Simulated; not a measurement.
# Al2O3: energy landscapes, part 2 of 2

This session takes Al2O3 and sets out to compute the harmonic modes and freeze in mode 4 at growing amplitude.

DFT r2SCAN, scalar-relativistic, plane waves, PAW.

**6. x = 0.225 Å**

The input, input.yaml:

```yaml
crystal:
  lattice:
    - [1.5013901911, 0.866828031, 5.7800285107]
    - [-1.5013901911, 0.866828031, 5.7800285107]
    - [0.0, -1.733656062, 5.7800285107]
  atoms:
    - { symbol: Al, position: [0.8502118469, 0.8502118469, 0.7204283189] }
    - { symbol: Al, position: [0.2693903545, 0.2693903545, 0.3812634931] }
    - { symbol: O, position: [0.9367863565, 0.9367863565, 1.0422762729] }
    - { symbol: O, position: [0.4279751363, 0.4279751363, 0.3976514288] }
    - { symbol: O, position: [0.208537081, 0.208537081, 0.1635758762] }
basis:
  ecutwfc: 500
kpoints:
  mp_grid: { grid: [12, 12, 12] }
hamiltonian:
  xc: r2scan
scf:
  occupations: { method: gaussian, width: 0.05 }
output:
  forces: true
  stress: true
  eigenvalues: true
  write_density: true
  write_potential: true
  elf: true
  volumetric_format: npy
```

The run is started by

```
dft run input.yaml --threads 2 --pin off --max-ram 5120MiB --backend cpu --events-out ev --progress --plain --runs-dir out
```

Output:

```text
Warning: RAYON_NUM_THREADS=2 ignored (pool sized by the plan → 2); use --threads N
basis.fft_grid_basis auto: the FFT boxes are laid along the combinations [[1, -1, 0], [0, 1, 0], [0, -1, 1]] of the cell's own vectors, 3.003, 6.034 and 3.003 Å long. The dense box has 24×45×24 points. Along the cell's own vectors, as sized, it would have 45×45×45, 3.52 times as many. Of the 2 symmetry operations that the crystal satisfies within crystal.symmetry.tolerance (time reversal apart; of a slab, those that keep its plane) the dense box along the cell's own vectors carries 2, and the one as laid loses 1 of those. basis.fft_grid_basis: typed keeps the cell's own vectors: state it where this run's energies or levels are differenced outside the engine with another run's, or held beside a run that keeps those vectors. Those combinations have planes normal to reciprocal vector 3, as the cell's own vectors have. Each planar average written beside output.write_density, output.write_potential has a row for each plane of the box: 24. The volumetric files lie along those combinations, not along the cell's own vectors: a cube or XSF file states them, and fields.json those of NumPy files.
Engine: dft, x86_64-unknown-linux-gnu
Pseudopotentials: kind: paw
Pseudopotential: Al, paw, valence charge 3, recommended cutoff 500 eV (meta_gga), Al.paw
Pseudopotential: O, paw, valence charge 6, recommended cutoff 500 eV (meta_gga), O.paw
Functional definition: r2SCAN
  parameter k0 = 0.174
  parameter k1 = 0.065
  parameter a1 = 4.9479
  exchange = r2scan_x(k0 = k0, k1 = k1, a1 = a1)
  correlation = r2scan_c
Crystal: 5 atoms, lattice volume = 45.134 Å³
Basis set: ecut = 500 eV, 1167 PW (Γ), FFT grids on a1−a2, a2, −a2+a3, exchange–correlation on 96×180×96 points (64 copies of the dense FFT grid, shifted against one another)
Bands: 17, of which v1, the nominal top of the filled ones, is band 12 counted from 1 (11 counted from 0)
Symmetry: 2 space group operations
Space group: Cm (ITA 8), of the structure as read, at distance tolerance 3.6e-5 Å
k-points: 476 of 1728 (time reversal used)
Non-local potential: Al, projectors of the file, l = 0: 2, l = 1: 2, l = 2: 1
Non-local potential: O, projectors of the file, l = 0: 2, l = 1: 2, l = 2: 1
PAW form: soft (Blöchl's): semilocal exchange-correlation on the pseudo side does not see the compensation charge
PAW frozen core: Al, regenerated for the run's functional (the file was generated under x = pbe(κ = 0.804, μ = 0.2195149727645171), c = pbe(β = 0.06672455060314922))
PAW frozen core: O, regenerated for the run's functional (the file was generated under x = pbe(κ = 0.804, μ = 0.2195149727645171), c = pbe(β = 0.06672455060314922))
PAW one-centre angular grid: Al, 302 points (default); XC on 160 Gauss nodes
PAW one-centre angular grid: O, 302 points (default); XC on 160 Gauss nodes
Initial density: superposition of atomic densities (neutral atoms: chi_scale 0, normalization atom), corrected by the library's trained network
Initial wavefunctions: pseudopotential atomic-orbital guess
Functional: x = r2scan, c = r2scan; τ floored in thin density (d = 2e-4 eV/Å³)
SCF iter   1: F=—  HF=-2794.272518 eV  |F-HF|=—  |Δ(HF+E_count)|=         —  Δρ=9.19e-3  dr2=4.08e-2  dr2_τ=3.24e-1  ethr=1.77e-3  ⟨swp⟩=5.9  Hψ=47573  notcnv=0
preconditioner: auto → none  [insulator: Δε(μ)=4.931 eV  Ē_g=18.002 eV  σ=0.050 eV  W_gap=1.00  n_scr=10 (ndim 8)  ℏωp=27.1 eV  f_vac=0.000  D(μ)=0.00/eV (n_scr^D=0)  ε∞_Penn≈3.3]
SCF iter   2: F=—  HF=-2794.497606 eV  |F-HF|=—  |Δ(HF+E_count)|=   2.25e-1  Δρ=5.61e-3  dr2=5.42e-3  dr2_τ=1.32e-3  ethr=1.70e-4  ⟨swp⟩=3.0  Hψ=21025  notcnv=0  defer=476
SCF iter   3: F=—  HF=-2794.497445 eV  |F-HF|=—  |Δ(HF+E_count)|=   1.62e-4  Δρ=2.27e-3  dr2=1.12e-3  dr2_τ=1.47e-4  ethr=2.26e-5  ⟨swp⟩=2.9  Hψ=13458  notcnv=0  defer=476
SCF iter   4: F=—  HF=-2794.497436 eV  |F-HF|=—  |Δ(HF+E_count)|=   8.19e-6  Δρ=1.15e-3  dr2=4.95e-4  dr2_τ=7.33e-5  ethr=4.67e-6  ⟨swp⟩=2.1  Hψ=12005  notcnv=0  defer=476
SCF iter   5: F=—  HF=-2794.497302 eV  |F-HF|=—  |Δ(HF+E_count)|=   1.34e-4  Δρ=1.31e-4  dr2=5.39e-6  dr2_τ=6.26e-7  ethr=2.06e-6  ⟨swp⟩=2.6  Hψ=12200  notcnv=0  defer=476
SCF iter   6: F=—  HF=-2794.497301 eV  |F-HF|=—  |Δ(HF+E_count)|=   9.61e-7  Δρ=6.33e-5  dr2=1.31e-6  dr2_τ=1.62e-7  ethr=2.24e-8  ⟨swp⟩=2.0  Hψ=13073  notcnv=0  defer=476
SCF iter   7: F=—  HF=-2794.497301 eV  |F-HF|=—  |Δ(HF+E_count)|=   2.58e-8  Δρ=2.56e-5  dr2=2.36e-7  dr2_τ=1.17e-8  ethr=5.48e-9  ⟨swp⟩=2.9  Hψ=12257  notcnv=0  defer=476
SCF iter   8: F=-2794.497301 eV  HF=-2794.497301 eV  |F-HF|=3.87e-9  |Δ(HF+E_count)|=   1.96e-8  Δρ=4.12e-6  dr2=6.38e-9  dr2_τ=7.48e-10  ethr=4.17e-10  ⟨swp⟩=12.6  Hψ=58673  notcnv=0
SCF 1 converged in 8 iterations: F = -2794.497301 eV  dr2 = 6.38e-9
SCF converged after 8 iterations
Free energy (F): -2794.497301 eV
Harris-Foulkes:  -2794.497301 eV  (|F-HF|=3.87e-9)
Internal energy: -2794.497301 eV  (E = F + TS)
E sigma→0 (E₀):  -2794.497301 eV
Fermi energy:    9.916503 eV
--- Per-component energies (eV) ---
  E_band       = 3.499678
  E_kinetic    = 594.644133
  E_local      = -1041.343029  (includes V_loc(G=0)·N_el)
  E_nonlocal   = 159.860447
  E_hartree    = 387.776632
  E_xc         = -299.829714
  E_vxc        = -388.389918  (∫ρ·V_xc dr)
  E_paw        = -1428.440584  (= ΣΔE_a)
  E_vpaw       = -120.498912  (= ΣTr[D̂ρ^β])
  E_aug_tail   = 0.003408  (compensation charges beyond the density's cutoff)
  E_vtau       = 23.668216  (kinetic-family band-sum trace: ∫τ·v_τ [+ j·A + Jᵃ·Aᵃ] dr)
  E_ewald      = -1166.952557
  E_core_change = -0.216039  (= ΣΔE_core)
  E_smearing   = -0.000000  (= −TS)
  E_closure    = 0.000000  (closes the sum)
  Σ components = -2794.497301   (vs F -2794.497301, Δ=0.00e0)
--- Forces (eV/Å), atoms counted from 1 ---
  atom   1  Al     0.00000000    -1.23319378    -0.11452015
  atom   2  Al     0.00000000     1.05075385     0.06795005
  atom   3  O      0.00000000     0.33613754     0.02323088
  atom   4  O      0.00000000    -0.26602164    -0.16350915
  atom   5  O      0.00000000     0.11231517     0.18687620
  max |Σ_I F_I| component: 2.78e-5 eV/Å
--- Stress (GPa, compression-positive) ---
        5.127312       0.000000       0.000000
        0.000000      -2.628976       2.996248
        0.000000       2.996300       3.238679
  P = ⅓ Tr σ = 1.9123 GPa (19.123 kbar)
--- Band table (eV; the first three rows and the last of 476) ---
  k-point 0: bands = ["-13.4088", "-11.6195", "-10.4686", "2.4215", "2.8641", "3.4031", "3.4270", "5.4348", "5.4879", "6.4883", "6.4951", "7.4578", "12.3753", "15.9407", "16.0652", "20.7058", "21.2630"]
  k-point 1: bands = ["-13.3415", "-11.5772", "-10.4414", "2.2369", "2.8381", "3.3756", "3.3852", "5.2810", "5.4040", "6.2322", "6.4953", "7.3786", "12.8119", "16.1564", "16.2512", "20.8947", "20.9333"]
  k-point 2: bands = ["-13.1509", "-11.4558", "-10.3729", "1.7815", "2.6499", "3.2741", "3.3010", "4.8619", "5.1942", "5.8071", "6.4805", "7.1758", "13.8079", "16.4585", "16.8609", "20.1023", "20.6153"]
  k-point 475: bands = ["-13.1832", "-12.2060", "-10.0493", "1.3246", "3.3747", "3.4014", "5.3056", "5.4221", "5.6274", "5.6460", "6.3755", "6.5100", "13.8405", "14.5688", "15.9974", "20.6142", "21.3646"]
```

Run time: 44 s. Hardware: 2 threads of Intel Xeon Platinum 8259CL at 2.50GHz (Skylake/Cascade Lake), shared host; peak memory 0.88 GiB.

Axes a, b and c in the maps are those of this run's conventional cell (a, b, c = 5.201, 3.003, 6.034 Å).

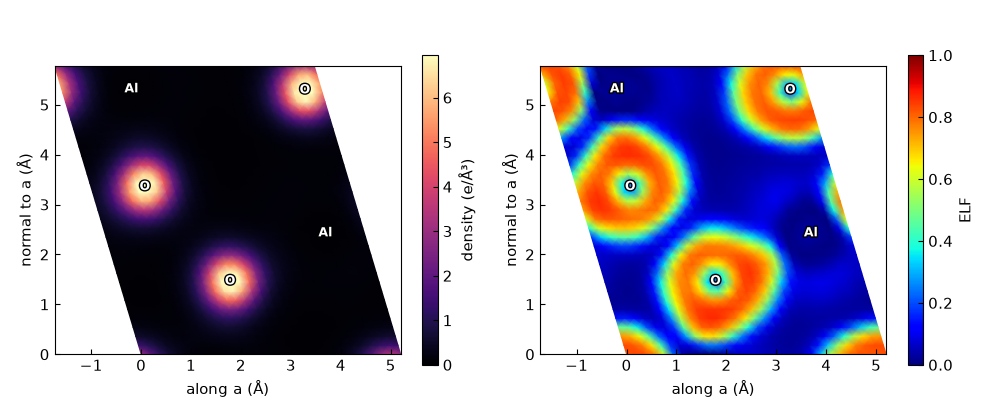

Density (left) and ELF (right) in a lattice plane of the grid's cell (edges 5.20 and 6.03 Å, at 0.000 of the third edge), which holds Al and O. Only atoms in the plane are labelled. Both are smooth fields of the valence electrons: close to the nuclei they are not physical.

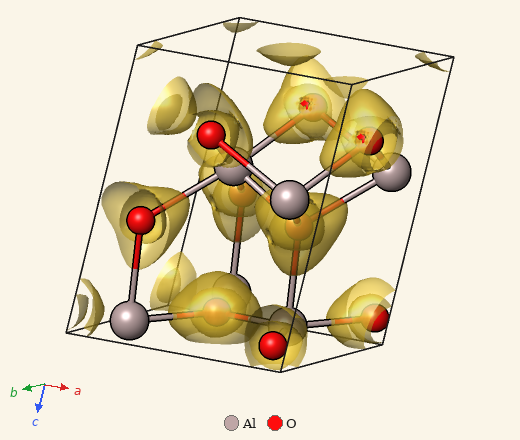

Surface of ELF = 0.80, drawn in one cell.

Maxima of ELF outside the ion cores: 0.87 on the O–Al line, 0.8 Å from O; 0.86 in the shell around O, 0.6 Å from O.

**7. At x = -0.150 Å**

The input, input.yaml:

```yaml
crystal:
  lattice:
    - [1.5013901911, 0.866828031, 5.7800285107]
    - [-1.5013901911, 0.866828031, 5.7800285107]
    - [0.0, -1.733656062, 5.7800285107]
  atoms:
    - { symbol: Al, position: [0.7781098869, 0.7781098869, 0.8646322389] }
    - { symbol: Al, position: [0.3315420982, 0.3315420982, 0.2569600058] }
    - { symbol: O, position: [0.9953918656, 0.9953918656, 0.9250652547] }
    - { symbol: O, position: [0.4111286321, 0.4111286321, 0.4313444372] }
    - { symbol: O, position: [0.1835586339, 0.1835586339, 0.2135327704] }
basis:
  ecutwfc: 500
kpoints:
  mp_grid: { grid: [12, 12, 12] }
hamiltonian:
  xc: r2scan
scf:
  occupations: { method: gaussian, width: 0.05 }
output:
  forces: true
  stress: true
  eigenvalues: true
```

The run is started by

```
dft run input.yaml --threads 2 --pin off --max-ram 5120MiB --backend cpu --events-out ev --progress --plain --runs-dir out
```

Output, shortened:

```text
Warning: RAYON_NUM_THREADS=2 ignored (pool sized by the plan → 2); use --threads N
[...]
Pseudopotentials: kind: paw
Pseudopotential: Al, paw, valence charge 3, recommended cutoff 500 eV (meta_gga), Al.paw
Pseudopotential: O, paw, valence charge 6, recommended cutoff 500 eV (meta_gga), O.paw
Functional definition: r2SCAN
[...]
Crystal: 5 atoms, lattice volume = 45.134 Å³
Basis set: ecut = 500 eV, 1167 PW (Γ), FFT grids on a1−a3, a2−a3, a3, exchange–correlation on 96×96×180 points (64 copies of the dense FFT grid, shifted against one another)
Bands: 17, of which v1, the nominal top of the filled ones, is band 12 counted from 1 (11 counted from 0)
Symmetry: 2 space group operations
Space group: Cm (ITA 8), of the structure as read, at distance tolerance 3.6e-5 Å
k-points: 476 of 1728 (time reversal used)
[...]
SCF converged after 8 iterations
Free energy (F): -2794.640054 eV
[...]
E sigma→0 (E₀):  -2794.640054 eV
Fermi energy:    9.934504 eV
[...]
--- Forces (eV/Å), atoms counted from 1 ---
  atom   1  Al     0.00000000     0.84240591     0.03633458
  atom   2  Al     0.00000000    -0.67573775     0.01876303
  atom   3  O      0.00000000    -0.47745340     0.01333938
  atom   4  O      0.00000000     0.02376052    -0.10355456
  atom   5  O      0.00000000     0.28702825     0.03502585
[...]
--- Stress (GPa, compression-positive) ---
       -2.357844       0.000000       0.000000
        0.000000       3.492149       0.113589
        0.000000       0.113593       1.715896
  P = ⅓ Tr σ = 0.9501 GPa (9.501 kbar)
--- Band table (eV; the first three rows and the last of 476) ---
  k-point 0: bands = ["-13.4030", "-11.6246", "-10.4757", "2.3811", "2.8783", "3.4077", "3.4499", "5.4397", "5.5120", "6.4329", "6.4525", "7.4413", "12.4277", "15.9805", "16.1092", "20.8683"]
[...]
```

Run time: 31 s. Hardware: 2 threads of Intel Xeon Platinum 8259CL at 2.50GHz (Skylake/Cascade Lake), shared host; peak memory 0.89 GiB.

**8. x = 0.075 Å**

The input, input.yaml:

```yaml
crystal:
  lattice:
    - [1.5013901911, 0.866828031, 5.7800285107]
    - [-1.5013901911, 0.866828031, 5.7800285107]
    - [0.0, -1.733656062, 5.7800285107]
  atoms:
    - { symbol: Al, position: [0.8213710629, 0.8213710629, 0.7781098869] }
    - { symbol: Al, position: [0.294251052, 0.294251052, 0.3315420982] }
    - { symbol: O, position: [0.9602285602, 0.9602285602, 0.9953918656] }
    - { symbol: O, position: [0.4212365346, 0.4212365346, 0.4111286321] }
    - { symbol: O, position: [0.1985457021, 0.1985457021, 0.1835586339] }
basis:
  ecutwfc: 500
kpoints:
  mp_grid: { grid: [12, 12, 12] }
hamiltonian:
  xc: r2scan
scf:
  occupations: { method: gaussian, width: 0.05 }
output:
  forces: true
  stress: true
  eigenvalues: true
```

The run is started by

```
dft run input.yaml --threads 2 --pin off --max-ram 5120MiB --backend cpu --events-out ev --progress --plain --runs-dir out
```

Output, shortened:

```text
[...]
SCF converged after 8 iterations
Free energy (F): -2794.747871 eV
[...]
E sigma→0 (E₀):  -2794.747871 eV
Fermi energy:    9.942571 eV
[...]
--- Forces (eV/Å), atoms counted from 1 ---
  atom   1  Al     0.00000000    -0.39831336    -0.00454245
  atom   2  Al     0.00000000     0.34874785     0.00642715
  atom   3  O      0.00000000     0.16808848     0.00242941
  atom   4  O      0.00000000    -0.07097002    -0.02105259
  atom   5  O      0.00000000    -0.04754961     0.01636356
[...]
--- Stress (GPa, compression-positive) ---
        1.533876       0.000000       0.000000
        0.000000      -1.247469       0.619788
        0.000000       0.619796       0.373225
  P = ⅓ Tr σ = 0.2199 GPa (2.199 kbar)
--- Band table (eV; the first three rows and the last of 476) ---
  k-point 0: bands = ["-13.3983", "-11.6302", "-10.4800", "2.3643", "2.8905", "3.4243", "3.4343", "5.4715", "5.4956", "6.4091", "6.4167", "7.4190", "12.4662", "16.0048", "16.1435", "20.9146"]
[...]
```

Run time: 31 s. Hardware: 2 threads of Intel Xeon Platinum 8259CL at 2.50GHz (Skylake/Cascade Lake), shared host; peak memory 0.89 GiB.

**9. Results of the scan**

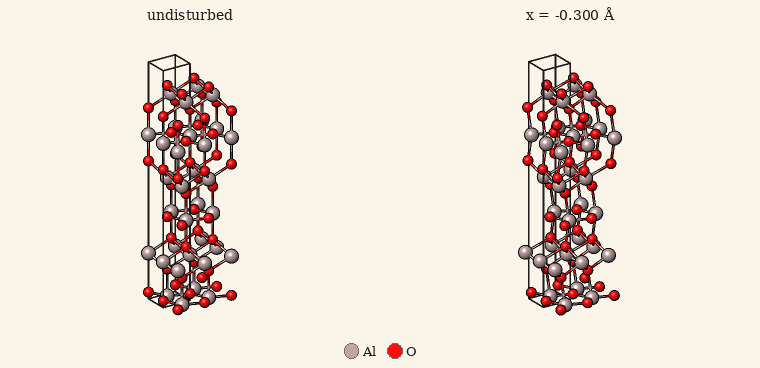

The undisturbed cell and the costliest point of the scan, at one scale, with neighbouring cells.

Collected from the runs (energy zero: the undisturbed cell):

```tsv
x (Å)	ΔE (meV/cell)	force along the mode (eV/Å)	pressure (GPa)	gap on the mesh (eV)
-0.300	588.4	4.097	4.0	4.74
-0.150	140.8	1.918	1.0	4.99
0.000	0.0	0.000	0.0	5.07
0.075	32.9	-0.869	0.2	5.05
0.225	283.5	-2.435	1.9	4.92
```

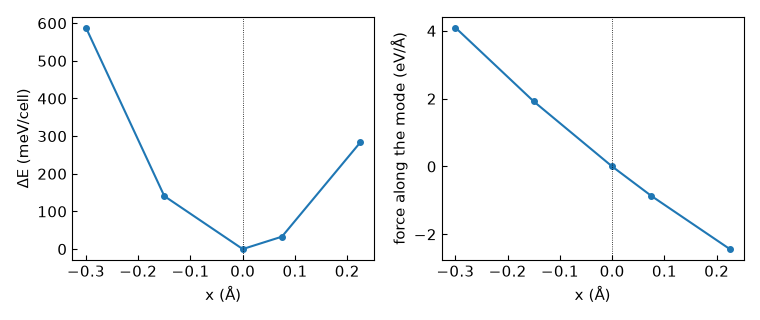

ΔE and force along the mode along the scan.

**10. What came out**

This closing draws on all 2 parts.

| quantity | value |
| --- | --- |
| modes | 15 from 0 to 863 cm⁻¹ |
| harmonic wavenumber of the mode (frozen normal mode) | 232 cm⁻¹ |
| the same from the force at an amplitude of 0.075 Å (frozen normal mode) | 228 cm⁻¹ |

**Reading.** Normal modes: the cell is stable against its own zone-centre modes, which says nothing of other wave vectors. Frozen normal mode: the force at the smallest amplitude gives 228 cm⁻¹ against 232 cm⁻¹ from the phonon run, so the curve is close to a parabola there. The undisturbed cell stays the lowest of the sampled points. The gap on the mesh stays between 4.74 and 5.07 eV.
